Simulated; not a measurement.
SnO2

Input file:

```
crystal:
  lattice:
    - [3.363767367, 0.0, 0.0]
    - [-1.6818836835, 2.9131079923, 0.0]
    - [0.0, 0.0, 9.416866744]
  atoms:
    - { symbol: Sn, position: [0.0, 0.0, 0.5] }
    - { symbol: Sn, position: [0.0, 0.0, 0.0] }
    - { symbol: O, position: [0.6666666667, 0.3333333333, 0.3969513005] }
    - { symbol: O, position: [0.6666666667, 0.3333333333, 0.1030486995] }
    - { symbol: O, position: [0.3333333333, 0.6666666667, 0.6030486995] }
    - { symbol: O, position: [0.3333333333, 0.6666666667, 0.8969513005] }
basis:
  ecutwfc: 520.0
kpoints:
  mp_grid: { grid: [12, 12, 4] }
hamiltonian:
  xc: pbe
  dispersion: d3bj
scf:
  occupations: { method: gaussian, width: 0.05 }
output:
  forces: true
  stress: true
  eigenvalues: true
  write_density: true
  write_potential: true
  elf: true
  volumetric_format: npy
```

Launched as:

```sh
dft run input.yaml --threads 1 --pin off --max-ram 2048MiB --backend cpu --events-out ev --progress --plain --runs-dir out
```

Below, planes, directions and counts refer to the conventional cell (a = 3.36 Å, b = 3.36 Å, c = 9.42 Å, α = 90.00°, β = 90.00°, γ = 120.00°).

Space group P6₃/mmc; a structure from a database of computed crystals, not necessarily the ambient phase; changed on purpose from its base cell (shift of O3 along [0 0 1], its symmetry partners moved alike: -0.050 A in the relaxed cell; c/a of the conventional cell at fixed volume 2.7995); not relaxed (largest force 0.4 eV/Å); computed pressure about −10 GPa in this cell.

Computed with DFT PBE+D3(BJ), scalar-relativistic, plane waves, PAW.

The density is the valence pseudo-density of a PAW calculation; it isn't the true density close to the nuclei.

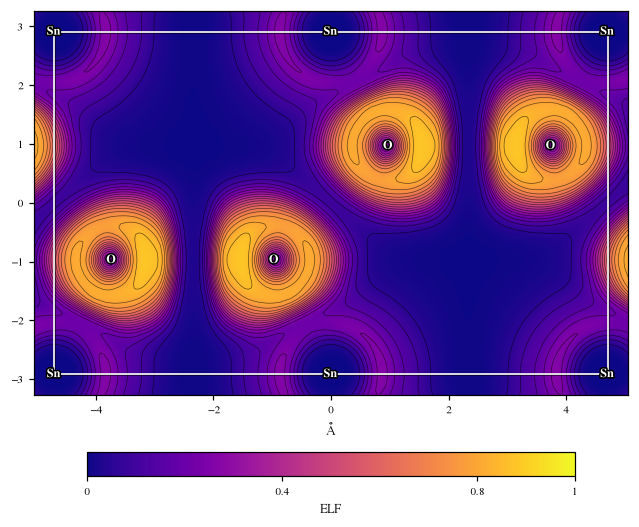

Figure 1. ELF on the (110) plane of the conventional cell.

Question: Interpret the plot.

Answer:
- The section cuts through Sn and O sites.
- Sn–O (2.17 Å): the ELF peaks at about 0.80 in the valence shell of O, 0.6 Å from its nucleus, and is about 0.25 at the midpoint; no localised pair shows between them.

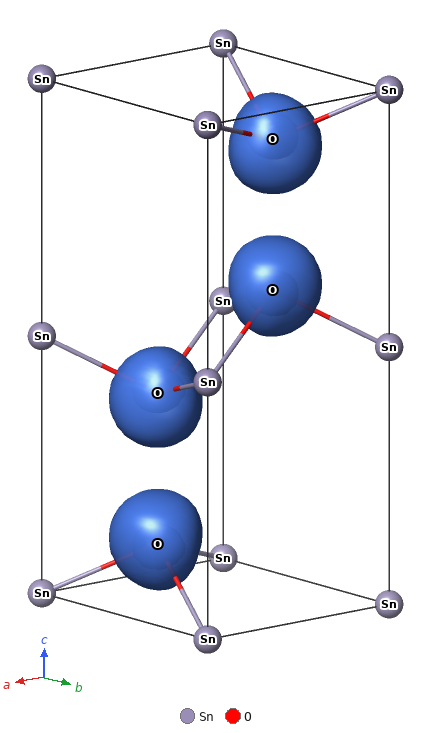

Figure 2. Isosurface of the ELF at 0.75 (blue), seen at an oblique angle. Core shells and regions of very low density are left out. Sticks mark near contacts.

Question: Describe the localisation domains.

Answer: The ELF exceeds this value in four regions wrapped around O (the valence shell of each), counted in one cell of 6 atoms. Any copies at cell faces, edges or corners count once.

Question: Does the calculation make it a metal, or give it a gap?

Answer: It is gapped, with a Kohn–Sham gap of 0.80 eV on the k-point mesh (the band edges may lie off the mesh, which would make the gap smaller).

Time and hardware: the PBE+D3(BJ) single point behind this (6 atoms in its input) took 4.5 s on one thread of AMD EPYC 9R45 (Zen 5). The host was shared, and the program was a development build.
